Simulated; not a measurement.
# C₈H₁₈O: single points with varied inputs

Aim: run C₈H₁₈O under a spread of inputs, and see what each costs and gives.

Computed with an electronic-structure code, Gaussian basis. Level: the settings change from run to run.

## 1. The geometry

The geometry comes from an earlier relaxation with PBE0-D4 in a triple-zeta def2 set; it is a stationary point, not always the lowest conformer.

SMILES `CCC(C)OC(C)(C)C`, 27 atoms, charge 0, spin multiplicity 1.

Atoms are counted from 1 here; the program's logs count them from 0.

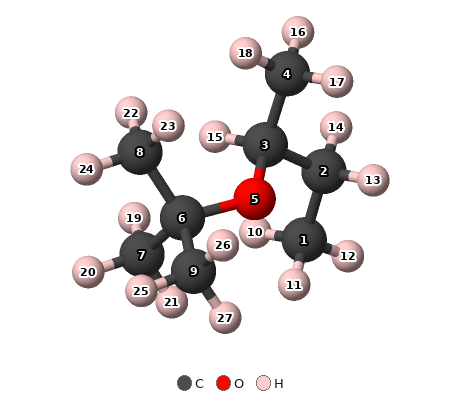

The geometry (carbon dark grey, oxygen red, hydrogen pink); atoms are numbered from 1 in the order of the file.

Coordinates:

```mol
C8H18O
  3D, bonds by distance, orders not assigned

 27 26  0  0  0  0  0  0  0  0999 V2000
    2.6674    0.5572   -0.4248 C   0  0
    1.6445    1.6176   -0.0662 C   0  0
    0.1993    1.1639   -0.2088 C   0  0
   -0.7552    2.3090    0.0842 C   0  0
   -0.0147    0.0962    0.6980 O   0  0
   -0.7439   -1.0530    0.2676 C   0  0
    0.0307   -1.8267   -0.7941 C   0  0
   -2.1299   -0.6891   -0.2524 C   0  0
   -0.8691   -1.8929    1.5272 C   0  0
    2.5501    0.2240   -1.4601 H   0  0
    2.5630   -0.3150    0.2223 H   0  0
    3.6847    0.9391   -0.3133 H   0  0
    1.7909    1.9417    0.9702 H   0  0
    1.7866    2.5040   -0.6934 H   0  0
    0.0450    0.8189   -1.2403 H   0  0
   -0.5655    3.1511   -0.5865 H   0  0
   -0.6156    2.6505    1.1128 H   0  0
   -1.7958    2.0072   -0.0341 H   0  0
    0.1640   -1.2431   -1.7076 H   0  0
   -0.5071   -2.7388   -1.0630 H   0  0
    1.0163   -2.1061   -0.4182 H   0  0
   -2.0757   -0.0812   -1.1584 H   0  0
   -2.6920   -0.1388    0.5048 H   0  0
   -2.6854   -1.5968   -0.4988 H   0  0
   -1.3996   -2.8249    1.3210 H   0  0
   -1.4145   -1.3407    2.2948 H   0  0
    0.1217   -2.1334    1.9174 H   0  0
  1  2  8  0
  2  3  8  0
  3  4  8  0
  3  5  8  0
  5  6  8  0
  6  7  8  0
  6  8  8  0
  6  9  8  0
  1 10  8  0
  1 11  8  0
  1 12  8  0
  2 13  8  0
  2 14  8  0
  3 15  8  0
  4 16  8  0
  4 17  8  0
  4 18  8  0
  7 19  8  0
  7 20  8  0
  7 21  8  0
  8 22  8  0
  8 23  8  0
  8 24  8  0
  9 25  8  0
  9 26  8  0
  9 27  8  0
M  END
```

## 2. r2SCANh/def2-mTZVP

Set apart from the defaults: charge +1, multiplicity 2, restricted open-shell orbitals, atoms shaken by 0.03 Å, a point charge of 2.00 e beside it, D4 dispersion.

in.yaml

```yaml
crystal:
  periodic: [false, false, false]
  atoms:
    - {symbol: C, position_ang: [2.627086, 0.575860, -0.415933]}
    - {symbol: C, position_ang: [1.614665, 1.616474, -0.074255]}
    - {symbol: C, position_ang: [0.211922, 1.195178, -0.193056]}
    - {symbol: C, position_ang: [-0.765864, 2.332659, 0.047808]}
    - {symbol: O, position_ang: [-0.032582, 0.072250, 0.726554]}
    - {symbol: C, position_ang: [-0.735220, -1.071827, 0.272428]}
    - {symbol: C, position_ang: [0.023203, -1.834546, -0.799318]}
    - {symbol: C, position_ang: [-2.122605, -0.683122, -0.307757]}
    - {symbol: C, position_ang: [-0.872128, -1.880244, 1.560274]}
    - {symbol: H, position_ang: [2.567057, 0.216954, -1.420374]}
    - {symbol: H, position_ang: [2.575618, -0.344856, 0.203845]}
    - {symbol: H, position_ang: [3.653372, 0.923145, -0.307213]}
    - {symbol: H, position_ang: [1.803558, 1.919624, 0.974582]}
    - {symbol: H, position_ang: [1.793667, 2.525685, -0.694004]}
    - {symbol: H, position_ang: [0.044307, 0.800788, -1.198171]}
    - {symbol: H, position_ang: [-0.577959, 3.155244, -0.543616]}
    - {symbol: H, position_ang: [-0.588373, 2.698934, 1.137742]}
    - {symbol: H, position_ang: [-1.820473, 1.999078, -0.037995]}
    - {symbol: H, position_ang: [0.185049, -1.255719, -1.659655]}
    - {symbol: H, position_ang: [-0.510178, -2.737380, -1.017265]}
    - {symbol: H, position_ang: [0.968064, -2.125709, -0.402727]}
    - {symbol: H, position_ang: [-2.082134, -0.081522, -1.141418]}
    - {symbol: H, position_ang: [-2.694977, -0.121822, 0.544019]}
    - {symbol: H, position_ang: [-2.687278, -1.596160, -0.519564]}
    - {symbol: H, position_ang: [-1.397721, -2.828091, 1.290475]}
    - {symbol: H, position_ang: [-1.439623, -1.341525, 2.299480]}
    - {symbol: H, position_ang: [0.135806, -2.143850, 1.920829]}
basis:
  gaussian: {orbitals: def2-mTZVP, point_charges: [{charge: 2.00, position_ang: [7.149, -0.058, -0.320]}]}
total_charge: 1
magnetization: {spin_polarized: false, initial_magnetization: 1}
hamiltonian: {xc: {name: r2SCANh}, dispersion: d4}
output: {forces: true}
```

Command:

```bash
$ dft run in.yaml --threads 4 --pin off --events-out ev --progress --plain --max-ram 41984MiB --backend cpu
```

Output, shortened:

```text
Functional definition: r2SCANh
  name "r2SCANh"
  cite "Bursch, Neugebauer, Ehlert & Grimme, J. Chem. Phys. 156, 134105 (2022) doi:10.1063/5.0086040"
  cite "Furness, Kaplan, Ning, Perdew & Sun, J. Phys. Chem. Lett. 11, 8208 (2020) doi:10.1021/acs.jpclett.0c02405"
  cite "Furness, Kaplan, Ning, Perdew & Sun, J. Phys. Chem. Lett. 11, 9248 (2020) doi:10.1021/acs.jpclett.0c03077"
  parent r2scan
[...]
2266 factors; integrals over basis functions are off by at most 1.2e-3 eV
[...]
mean field -10620.24704641 eV, -390.2868802935 hartree, gradient 1.4e-5 eV, S^2 0.750000; 0 other end points of the search recorded, 0 dependent functions left out
[...]
reference -10620.24706421 eV, -390.2868809477 hartree; 37, 36 occupied and 193, 194 virtual orbitals, 2266 factors
Total energy: -10620.43078442 eV, -390.2936325409 hartree
Atom 0 at     2.627086     0.575860    -0.415933 Å, force     0.627926    -1.703353     0.346670 eV/Å
Atom 1 at     1.614665     1.616474    -0.074255 Å, force     1.617288     1.409637     1.372592 eV/Å
Atom 2 at     0.211922     1.195178    -0.193056 Å, force    -1.009801    -0.819703    -1.510782 eV/Å
Atom 3 at    -0.765864     2.332659     0.047808 Å, force    -1.047604    -1.406271     4.398244 eV/Å
Atom 4 at    -0.032582     0.072250     0.726554 Å, force     0.208405     1.178877    -1.177180 eV/Å
Atom 5 at    -0.735220    -1.071827     0.272428 Å, force    -0.930669    -0.253848     1.949826 eV/Å
[...]
Atom 11 at     3.653372     0.923145    -0.307213 Å, force     0.253135     0.529855     0.172179 eV/Å
Atom 12 at     1.803558     1.919624     0.974582 Å, force    -0.184323     0.136976    -0.392213 eV/Å
Atom 13 at     1.793667     2.525685    -0.694004 Å, force    -0.423542    -0.583445     0.356619 eV/Å
Atom 14 at     0.044307     0.800788    -1.198171 Å, force    -0.174149    -0.047363    -0.052209 eV/Å
Atom 15 at    -0.577959     3.155244    -0.543616 Å, force     0.546024     1.525367    -1.735712 eV/Å
Atom 16 at    -0.588373     2.698934     1.137742 Å, force    -0.540229    -0.583157    -1.712993 eV/Å
Atom 17 at    -1.820473     1.999078    -0.037995 Å, force     0.764061     0.378426    -0.023865 eV/Å
Atom 18 at     0.185049    -1.255719    -1.659655 Å, force    -0.011658     0.624116    -1.340047 eV/Å
Atom 19 at    -0.510178    -2.737380    -1.017265 Å, force    -0.539213    -0.311325    -0.214252 eV/Å
Atom 20 at     0.968064    -2.125709    -0.402727 Å, force     0.828376    -0.247344     0.388869 eV/Å
Atom 21 at    -2.082134    -0.081522    -1.141418 Å, force     0.145796     1.257111    -1.978551 eV/Å
Atom 22 at    -2.694977    -0.121822     0.544019 Å, force     0.977311    -0.996919    -1.584306 eV/Å
Atom 23 at    -2.687278    -1.596160    -0.519564 Å, force     0.355539     0.034216    -0.003914 eV/Å
Atom 24 at    -1.397721    -2.828091     1.290475 Å, force     0.339754     0.664859     0.502442 eV/Å
Atom 25 at    -1.439623    -1.341525     2.299480 Å, force    -0.110233     0.115822     0.321083 eV/Å
Atom 26 at     0.135806    -2.143850     1.920829 Å, force    -0.491794     0.103563     0.106176 eV/Å
Dipole moment:    -0.997370    -0.089009    -0.177312 e Å
```

Wall time 14 s (4 threads of AMD EPYC 7R13, shared host).

Largest force 4.735 eV/Å.

## 3. CCSD/def2-SVP

Set apart from the defaults: high accuracy, the search for lower states set to full.

in.yaml

```yaml
crystal:
  periodic: [false, false, false]
  atoms:
    - {symbol: C, position_ang: [2.667418, 0.557156, -0.424798]}
    - {symbol: C, position_ang: [1.644491, 1.617560, -0.066222]}
    - {symbol: C, position_ang: [0.199258, 1.163917, -0.208796]}
    - {symbol: C, position_ang: [-0.755185, 2.308990, 0.084186]}
    - {symbol: O, position_ang: [-0.014740, 0.096243, 0.697994]}
    - {symbol: C, position_ang: [-0.743897, -1.053016, 0.267599]}
    - {symbol: C, position_ang: [0.030742, -1.826713, -0.794144]}
    - {symbol: C, position_ang: [-2.129922, -0.689065, -0.252394]}
    - {symbol: C, position_ang: [-0.869133, -1.892895, 1.527160]}
    - {symbol: H, position_ang: [2.550069, 0.224019, -1.460113]}
    - {symbol: H, position_ang: [2.562951, -0.314967, 0.222284]}
    - {symbol: H, position_ang: [3.684665, 0.939054, -0.313294]}
    - {symbol: H, position_ang: [1.790868, 1.941683, 0.970194]}
    - {symbol: H, position_ang: [1.786591, 2.504039, -0.693443]}
    - {symbol: H, position_ang: [0.044983, 0.818886, -1.240308]}
    - {symbol: H, position_ang: [-0.565493, 3.151102, -0.586525]}
    - {symbol: H, position_ang: [-0.615568, 2.650498, 1.112833]}
    - {symbol: H, position_ang: [-1.795780, 2.007213, -0.034126]}
    - {symbol: H, position_ang: [0.164036, -1.243109, -1.707577]}
    - {symbol: H, position_ang: [-0.507093, -2.738755, -1.063023]}
    - {symbol: H, position_ang: [1.016333, -2.106150, -0.418242]}
    - {symbol: H, position_ang: [-2.075721, -0.081151, -1.158352]}
    - {symbol: H, position_ang: [-2.692041, -0.138834, 0.504755]}
    - {symbol: H, position_ang: [-2.685432, -1.596803, -0.498840]}
    - {symbol: H, position_ang: [-1.399635, -2.824890, 1.320994]}
    - {symbol: H, position_ang: [-1.414459, -1.340667, 2.294831]}
    - {symbol: H, position_ang: [0.121672, -2.133364, 1.917390]}
basis:
  gaussian: {orbitals: def2-SVP}
hamiltonian: {xc: {name: HF}}
correlation: {method: ccsd}
accuracy: high
scf: {lower_state_search: full}
```

Command:

```bash
$ dft run in.yaml --threads 4 --pin off --events-out ev --progress --plain --max-ram 41984MiB --backend cuda --devices 0, --max-vram 37GiB
```

Output, shortened:

```text
Functional definition: HF
  name "HF"
  cite "Fock, Z. Phys. 61, 126 (1930) doi:10.1007/BF01340294"
  parent pbe
[...]
5617 factors; integrals over basis functions are off by at most 7.4e-8 eV
[...]
mean field -10558.16673248 eV, -388.0054708363 hartree, gradient 2.5e-8 eV, S^2 0.000000; 0 other end points of the search recorded, 0 dependent functions left out
9 core orbitals not correlated: weight in the atoms' cores, before any rotation towards them, 1.000 or more for the frozen orbitals, at most 0.000 for the correlated occupied ones
reference -10558.16673248 eV, -388.0054708363 hartree; 28, 28 occupied and 179, 179 virtual orbitals, 5617 factors
second order -36.63888113 eV of doubles, -0.00000000 eV of singles
cycle   1  -38.53188693 eV  change    -1.9e0 eV  update   1.2e-1
[...]
cycle  20  -39.66946591 eV  change  -7.9e-10 eV  update   2.0e-9
Total energy: -10597.83619839 eV, -389.4632968194 hartree
```

Run time: 13 s. Hardware: 1 × H100 (card shared with other runs) with 4 threads of AMD EPYC 7R13, shared host.

T1 0.008.

## 4. SPW92/def2-mTZVP

Set apart from the defaults: high accuracy, the search for lower states set to full.

in.yaml, as its differences from that of step 3:

```diff
@@ -31,6 +31,6 @@
 basis:
-  gaussian: {orbitals: def2-SVP}
-hamiltonian: {xc: {name: HF}}
-correlation: {method: ccsd}
+  gaussian: {orbitals: def2-mTZVP}
+hamiltonian: {xc: {name: SPW92}}
 accuracy: high
 scf: {lower_state_search: full}
+output: {forces: true}
```

Command:

```bash
$ dft run in.yaml --threads 4 --pin off --events-out ev --progress --plain --max-ram 41984MiB --backend cpu
```

Output, shortened:

```text
Functional definition: SPW92
  name "SPW92"
  cite "Dirac, Proc. Camb. Phil. Soc. 26, 376 (1930) doi:10.1017/S0305004100016108"
  cite "Slater, Phys. Rev. 81, 385 (1951) doi:10.1103/PhysRev.81.385"
  cite "Perdew & Wang, Phys. Rev. B 45, 13244 (1992) doi:10.1103/PhysRevB.45.13244"
[...]
5108 factors; integrals over basis functions are off by at most 2.2e-8 eV
[...]
mean field -10544.10991864 eV, -387.4888924556 hartree, gradient 6.5e-8 eV, S^2 0.000000; 0 other end points of the search recorded, 0 dependent functions left out
[...]
reference -10544.10992401 eV, -387.4888926528 hartree; 37, 37 occupied and 193, 193 virtual orbitals, 5108 factors
Total energy: -10544.10992401 eV, -387.4888926528 hartree
Atom 0 at     2.667418     0.557156    -0.424798 Å, force    -0.410211     0.424335     0.117770 eV/Å
[...]
Atom 17 at    -1.795780     2.007213    -0.034126 Å, force    -0.334242    -0.138678    -0.036765 eV/Å
Atom 18 at     0.164036    -1.243109    -1.707577 Å, force     0.039163     0.221533    -0.284362 eV/Å
Atom 19 at    -0.507093    -2.738755    -1.063023 Å, force    -0.165298    -0.273438    -0.082705 eV/Å
Atom 20 at     1.016333    -2.106150    -0.418242 Å, force     0.319515    -0.059413     0.145910 eV/Å
Atom 21 at    -2.075721    -0.081151    -1.158352 Å, force     0.048143     0.210181    -0.290478 eV/Å
Atom 22 at    -2.692041    -0.138834     0.504755 Å, force    -0.149291     0.179760     0.252336 eV/Å
Atom 23 at    -2.685432    -1.596803    -0.498840 Å, force    -0.164813    -0.275146    -0.077183 eV/Å
Atom 24 at    -1.399635    -2.824890     1.320994 Å, force    -0.156123    -0.270102    -0.075743 eV/Å
Atom 25 at    -1.414459    -1.340667     2.294831 Å, force    -0.162463     0.188329     0.215928 eV/Å
Atom 26 at     0.121672    -2.133364     1.917390 Å, force     0.310296    -0.054061     0.099062 eV/Å
Dipole moment:    -0.097018    -0.036753    -0.202286 e Å
```

It took 15 s on 4 threads of AMD EPYC 7R13, shared host; peak memory 1.8 GiB.

Largest force 0.641 eV/Å, dipole 1.09 D.

## 5. B3LYP5/6-31G

Set apart from the defaults: high accuracy.

in.yaml, as its differences from that of step 4:

```diff
@@ -31,6 +31,4 @@
 basis:
-  gaussian: {orbitals: def2-mTZVP}
-hamiltonian: {xc: {name: SPW92}}
+  gaussian: {orbitals: 6-31G}
+hamiltonian: {xc: {name: B3LYP5}}
 accuracy: high
-scf: {lower_state_search: full}
-output: {forces: true}
```

Same command.

Output, shortened:

```text
Functional definition: B3LYP5
  name "B3LYP5"
  cite "Stephens, Devlin, Chabalowski & Frisch, J. Phys. Chem. 98, 11623 (1994) doi:10.1021/j100096a001"
  cite "Becke, Phys. Rev. A 38, 3098 (1988) doi:10.1103/PhysRevA.38.3098"
  cite "Lee, Yang & Parr, Phys. Rev. B 37, 785 (1988) doi:10.1103/PhysRevB.37.785"
  cite "Vosko, Wilk & Nusair, Can. J. Phys. 58, 1200 (1980) doi:10.1139/p80-159"
[...]
3326 factors; integrals over basis functions are off by at most 6.1e-9 eV
[...]
mean field -10627.31647330 eV, -390.5466769401 hartree, gradient 2.4e-8 eV, S^2 0.000000; 0 other end points of the search recorded, 0 dependent functions left out
reference -10627.31652304 eV, -390.5466787677 hartree; 37, 37 occupied and 80, 80 virtual orbitals, 3326 factors
Total energy: -10627.31652304 eV, -390.5466787677 hartree
```

It took 6 s on 4 threads of AMD EPYC 7R13, shared host.

## 6. wB97X-V/pcseg-2

Set apart from the defaults: atoms shaken by 0.15 Å, a point charge of 2.00 e beside it.

in.yaml

```yaml
crystal:
  periodic: [false, false, false]
  atoms:
    - {symbol: C, position_ang: [2.548860, 0.755229, -0.338224]}
    - {symbol: C, position_ang: [1.538481, 1.811745, -0.350696]}
    - {symbol: C, position_ang: [0.354487, 1.181893, -0.045889]}
    - {symbol: C, position_ang: [-0.572471, 2.231105, 0.201497]}
    - {symbol: O, position_ang: [-0.150825, -0.092212, 0.918496]}
    - {symbol: C, position_ang: [-0.886634, -1.184333, 0.616969]}
    - {symbol: C, position_ang: [0.047488, -1.597200, -0.830264]}
    - {symbol: C, position_ang: [-2.076954, -0.844429, -0.412249]}
    - {symbol: C, position_ang: [-0.580757, -1.982226, 1.345964]}
    - {symbol: H, position_ang: [2.518275, -0.013528, -1.769822]}
    - {symbol: H, position_ang: [2.549410, -0.143491, 0.103827]}
    - {symbol: H, position_ang: [3.825752, 0.998483, -0.479653]}
    - {symbol: H, position_ang: [1.823291, 1.948686, 1.011952]}
    - {symbol: H, position_ang: [1.739189, 2.533502, -0.621330]}
    - {symbol: H, position_ang: [-0.180011, 0.849042, -1.076218]}
    - {symbol: H, position_ang: [-0.390338, 2.963329, -0.492389]}
    - {symbol: H, position_ang: [-0.432729, 2.860236, 1.024240]}
    - {symbol: H, position_ang: [-1.835242, 1.959020, -0.389299]}
    - {symbol: H, position_ang: [-0.141874, -1.253409, -1.432184]}
    - {symbol: H, position_ang: [-0.439650, -2.679437, -1.109498]}
    - {symbol: H, position_ang: [1.011065, -2.093205, -0.305368]}
    - {symbol: H, position_ang: [-2.134211, -0.006620, -1.000291]}
    - {symbol: H, position_ang: [-2.429922, -0.385154, 0.401182]}
    - {symbol: H, position_ang: [-2.522066, -1.417291, -0.573144]}
    - {symbol: H, position_ang: [-1.461418, -2.740871, 1.166864]}
    - {symbol: H, position_ang: [-1.260706, -1.561666, 2.617678]}
    - {symbol: H, position_ang: [-0.076686, -1.944785, 1.799021]}
basis:
  gaussian: {orbitals: pcseg-2, point_charges: [{charge: 2.00, position_ang: [8.371, -0.388, -0.746]}]}
hamiltonian: {xc: {name: wB97X-V}}
```

Command:

```bash
$ dft run in.yaml --threads 4 --pin off --events-out ev --progress --plain --max-ram 41984MiB --backend cuda --devices 0, --max-vram 37GiB
```

Output, shortened:

```text
Functional definition: wB97X-V
  name "wB97X-V"
  cite "Mardirossian & Head-Gordon, Phys. Chem. Chem. Phys. 16, 9904 (2014) doi:10.1039/C3CP54374A"
  cite "Becke, J. Chem. Phys. 107, 8554 (1997) doi:10.1063/1.475007"
  cite "Vydrov & Van Voorhis, J. Chem. Phys. 133, 244103 (2010) doi:10.1063/1.3521275"
[...]
      + integral(e_c_pw_opposite_spin*poly(b97_u_opposite, cos0, cos1)) + vv10(b, c)
2370 factors; their error is unknown
706 factors; integrals over basis functions are off by at most 7.8e-6 eV
[...]
mean field -10598.27385479 eV, -389.4793803954 hartree, gradient 7.7e-5 eV, S^2 0.000000; 0 other end points of the search recorded, 0 dependent functions left out
reference -10598.27385118 eV, -389.4793802630 hartree; 37, 37 occupied and 485, 485 virtual orbitals, 2370 factors
Total energy: -10598.27385118 eV, -389.4793802630 hartree
```

Run time: 3 s. Hardware: 1 × H100 (card shared with other runs) with 4 threads of AMD EPYC 7R13, shared host.

## 7. r2SCAN50/def2-TZVP

Options: density fitting with def2-universal-jkfit, finite nuclei, D3(BJ) dispersion.

in.yaml

```yaml
crystal:
  periodic: [false, false, false]
  atoms:
    - {symbol: C, position_ang: [2.667418, 0.557156, -0.424798]}
    - {symbol: C, position_ang: [1.644491, 1.617560, -0.066222]}
    - {symbol: C, position_ang: [0.199258, 1.163917, -0.208796]}
    - {symbol: C, position_ang: [-0.755185, 2.308990, 0.084186]}
    - {symbol: O, position_ang: [-0.014740, 0.096243, 0.697994]}
    - {symbol: C, position_ang: [-0.743897, -1.053016, 0.267599]}
    - {symbol: C, position_ang: [0.030742, -1.826713, -0.794144]}
    - {symbol: C, position_ang: [-2.129922, -0.689065, -0.252394]}
    - {symbol: C, position_ang: [-0.869133, -1.892895, 1.527160]}
    - {symbol: H, position_ang: [2.550069, 0.224019, -1.460113]}
    - {symbol: H, position_ang: [2.562951, -0.314967, 0.222284]}
    - {symbol: H, position_ang: [3.684665, 0.939054, -0.313294]}
    - {symbol: H, position_ang: [1.790868, 1.941683, 0.970194]}
    - {symbol: H, position_ang: [1.786591, 2.504039, -0.693443]}
    - {symbol: H, position_ang: [0.044983, 0.818886, -1.240308]}
    - {symbol: H, position_ang: [-0.565493, 3.151102, -0.586525]}
    - {symbol: H, position_ang: [-0.615568, 2.650498, 1.112833]}
    - {symbol: H, position_ang: [-1.795780, 2.007213, -0.034126]}
    - {symbol: H, position_ang: [0.164036, -1.243109, -1.707577]}
    - {symbol: H, position_ang: [-0.507093, -2.738755, -1.063023]}
    - {symbol: H, position_ang: [1.016333, -2.106150, -0.418242]}
    - {symbol: H, position_ang: [-2.075721, -0.081151, -1.158352]}
    - {symbol: H, position_ang: [-2.692041, -0.138834, 0.504755]}
    - {symbol: H, position_ang: [-2.685432, -1.596803, -0.498840]}
    - {symbol: H, position_ang: [-1.399635, -2.824890, 1.320994]}
    - {symbol: H, position_ang: [-1.414459, -1.340667, 2.294831]}
    - {symbol: H, position_ang: [0.121672, -2.133364, 1.917390]}
basis:
  gaussian: {orbitals: def2-TZVP, fitting: {mean_field: def2-universal-jkfit}, nuclear_model: gaussian}
hamiltonian: {xc: {name: r2SCAN50}, dispersion: d3bj}
output: {forces: true}
```

Launched as before.

Output, shortened:

```text
Warning: the engine holds no damping parameters fitted to this dispersion correction and functional, so the run takes those fitted to r2scan50 beside the three-body term, which d3bj leaves out (hamiltonian.dispersion, under Limitations)
Functional definition: r2SCAN50
  name "r2SCAN50"
  cite "Bursch, Neugebauer, Ehlert & Grimme, J. Chem. Phys. 156, 134105 (2022) doi:10.1063/5.0086040"
  cite "Furness, Kaplan, Ning, Perdew & Sun, J. Phys. Chem. Lett. 11, 8208 (2020) doi:10.1021/acs.jpclett.0c02405"
  cite "Furness, Kaplan, Ning, Perdew & Sun, J. Phys. Chem. Lett. 11, 9248 (2020) doi:10.1021/acs.jpclett.0c03077"
  parent r2scan
[...]
1001 factors; integrals over basis functions are off by at most 8.7e-1 eV
[...]
mean field -10633.22778038 eV, -390.7639134684 hartree, gradient 1.6e-5 eV, S^2 0.000000; 0 other end points of the search recorded, 0 dependent functions left out
[...]
reference -10633.22779021 eV, -390.7639138297 hartree; 37, 37 occupied and 350, 350 virtual orbitals, 1001 factors
[...]
Atom 16 at    -0.615568     2.650498     1.112833 Å, force    -0.028432    -0.107683    -0.288600 eV/Å
Atom 17 at    -1.795780     2.007213    -0.034126 Å, force     0.298208     0.068926     0.032715 eV/Å
Atom 18 at     0.164036    -1.243109    -1.707577 Å, force    -0.040991    -0.157313     0.262165 eV/Å
Atom 19 at    -0.507093    -2.738755    -1.063023 Å, force     0.135665     0.261193     0.093974 eV/Å
Atom 20 at     1.016333    -2.106150    -0.418242 Å, force    -0.276263     0.087220    -0.093022 eV/Å
Atom 21 at    -2.075721    -0.081151    -1.158352 Å, force    -0.000834    -0.162614     0.253488 eV/Å
Atom 22 at    -2.692041    -0.138834     0.504755 Å, force     0.170724    -0.151883    -0.203352 eV/Å
Atom 23 at    -2.685432    -1.596803    -0.498840 Å, force     0.177627     0.242645     0.078606 eV/Å
Atom 24 at    -1.399635    -2.824890     1.320994 Å, force     0.144466     0.261971     0.042207 eV/Å
Atom 25 at    -1.414459    -1.340667     2.294831 Å, force     0.154577    -0.143702    -0.229104 eV/Å
Atom 26 at     0.121672    -2.133364     1.917390 Å, force    -0.274655     0.078842    -0.123849 eV/Å
Dipole moment:    -0.100135    -0.034654    -0.216006 e Å
```

It took 2.4 s on 1 × H100 (card shared with other runs) with 4 threads of AMD EPYC 7R13, shared host.

Largest force 0.574 eV/Å, dipole 1.16 D.

[end of part 1 of 2]
